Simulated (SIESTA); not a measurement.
**Energy of NaI along an even scaling of the cell**

System: NaI (Fm-3m, 2 atoms in the cell).
Method: Kohn-Sham DFT of a periodic cell, PBE, PseudoDojo 0.4 standard, converted to PSML, no spin polarisation (SIESTA 5.4.2).

The 7 runs differ only in the geometry, by an even scaling of the cell at fixed fractional positions. The structure derives from an entry of the Crystallography Open Database.

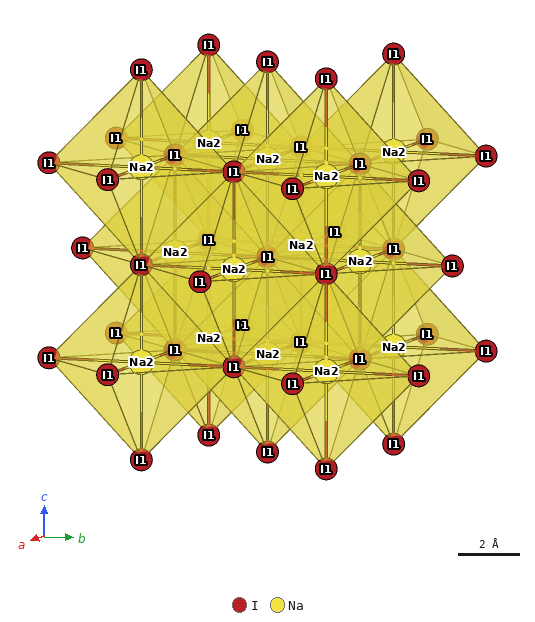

Figure 1. The structure of run 4 (polyhedral view of the cell 4 times as large as that of the calculation, set on its symmetry axes, seen slightly off an axis; polyhedra are completed across the faces of the cell; atoms are numbered from 1 in the order of the input).

### Input file of run 4
```
SystemName                      NaI
SystemLabel                     NaI
NumberOfSpecies                 2
NumberOfAtoms                   2
%block ChemicalSpeciesLabel
  1  53 I
  2  11 Na
%endblock ChemicalSpeciesLabel
%include structure.fdf

%block kgrid.MonkhorstPack
    7   0   0  0.0
    0   7   0  0.0
    0   0   7  0.0
%endblock kgrid.MonkhorstPack
XC.Functional                   GGA
XC.Authors                      PBE
PAO.BasisSize                   DZP
PAO.EnergyShift                 0.002 Ry
Mesh.Cutoff                     800 Ry
OccupationFunction              FD
ElectronicTemperature           0.05 eV
MaxSCFIterations                120
SCF.MustConverge                false
SCF.Mixer.Method                Pulay
SCF.Mixer.Weight                0.25
SCF.Mixer.History               8
SCF.DM.Tolerance                5.0e-05
SCF.H.Tolerance                 1.0e-03 eV
WriteForces                     true
Charge.Mulliken                 end
%block PAO.Basis
  Na 4
  n=2 0 1
    3.027
  n=3 0 2
    9.500 0.000
  n=2 1 1
    3.590
  n=3 1 1
    9.500
%endblock PAO.Basis
```

### File structure.fdf of run 4
```
LatticeConstant                 1.0 Ang
%block LatticeVectors
     0.0000000000     3.2364000000     3.2364000000
     3.2364000000     0.0000000000     3.2364000000
     3.2364000000     3.2364000000     0.0000000000
%endblock LatticeVectors
AtomicCoordinatesFormat         Fractional
%block AtomicCoordinatesAndAtomicSpecies
     0.5000000000     0.5000000000     0.5000000000  1  I
     0.0000000000     0.0000000000     0.0000000000  2  Na
%endblock AtomicCoordinatesAndAtomicSpecies
```

Command:
```bash
siesta NaI.fdf > NaI.out 2>&1
```

Run 3 differs from it as follows:
```diff
-     0.0000000000     3.2364000000     3.2364000000
-     3.2364000000     0.0000000000     3.2364000000
-     3.2364000000     3.2364000000     0.0000000000
+     0.0000000000     3.2146785402     3.2146785402
+     3.2146785402     0.0000000000     3.2146785402
+     3.2146785402     3.2146785402     0.0000000000
```

### Results, with one run withheld

| run | volume per atom (Å³) | free energy per atom, from the lowest run given (meV) | pressure (GPa) | gap on the mesh (eV) |
| --- | --- | --- | --- | --- |
| 1 | 31.865 | 17.32 | 1.88 | 3.95 |
| 2 | 32.543 | 10.43 | 1.39 | 3.88 |
| 3 | 33.221 | ? | ? | ? |
| 4 | 33.899 | 2.01 | 0.61 | 3.76 |
| 5 | 34.577 | 0.44 | 0.26 | 3.70 |
| 6 | 35.255 | 0.00 | −0.03 | 3.65 |
| 7 | 35.933 | 0.72 | −0.31 | 3.60 |

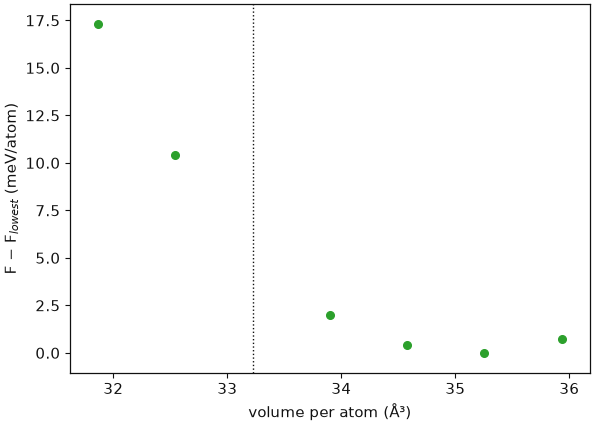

Figure 2. Free energy per atom of the runs given; the dotted line marks run 3.

What should run 3 give?

A cubic polynomial in V^(−2/3) (the Birch–Murnaghan form), fitted to the 6 runs given, misses them by at most 0.10 meV per atom. With x = V^(−2/3) − 0.09536 Å⁻², it reads F = 1.9026 + 1836 x + 4.4231e+05 x² + 4.2723e+06 x³ (meV per atom). At run 3 it gives 5.37 meV per atom, and the run itself gives 5.41. The slope of the fit gives a pressure −dF/dV of 0.97 GPa there, and the run prints 0.99 GPa. The fit has its minimum at 35.136 Å³ per atom, where V d²F/dV² gives 14.6 GPa: the bulk modulus at this level, since symmetry fixes the shape and the positions. The gap on the mesh goes, without turning, from 3.95 eV in run 1 to 3.60 eV in run 7; run 3 has 3.82 eV. These are gaps of this functional on this mesh, which can miss the band edges; they aren't the measured gap.

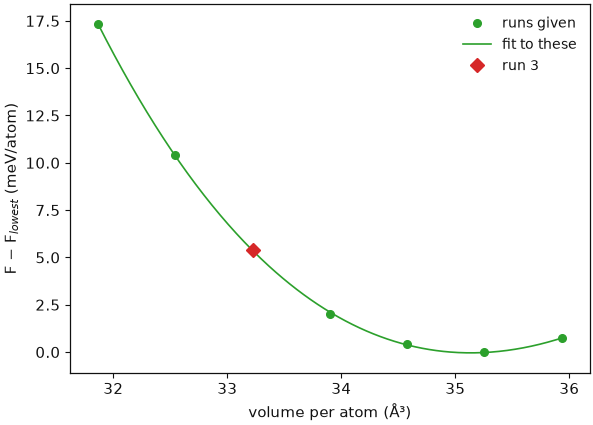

Figure 3. The fit and the withheld run.

### Some lines of the output (run 3)
```
[...]
outcell: Cell volume (Ang**3)        :     66.4420
stepf: Fermi-Dirac step function
siesta: Etot    =     -1598.213494
siesta: FreeEng =     -1598.213494
        iscf     Eharris(eV)        E_KS(eV)     FreeEng(eV)     dDmax    Ef(eV) dHmax(eV)
siesta: E_KS(eV) =            -1598.2655
siesta: E_KS - E_eggbox =     -1598.2655
siesta: Etot    =     -1598.265547
siesta: FreeEng =     -1598.265547
siesta:         Fermi =      -4.917421
siesta: Cell volume =         66.441993 Ang**3
    Orbital volume contribution        =           2.455020 eV
```

Notes: Points of doubt noted for this run: mulliken charges of long orbitals. With a small basis of atomic orbitals these values can differ much from converged plane-wave results.

Run times: 7 timed runs behind this (PBE single point; inputs of 2 atoms) took 15 to 20 s of wall time each (median 16 s), on one thread of Arm Neoverse V2. The hosts were shared with other jobs.
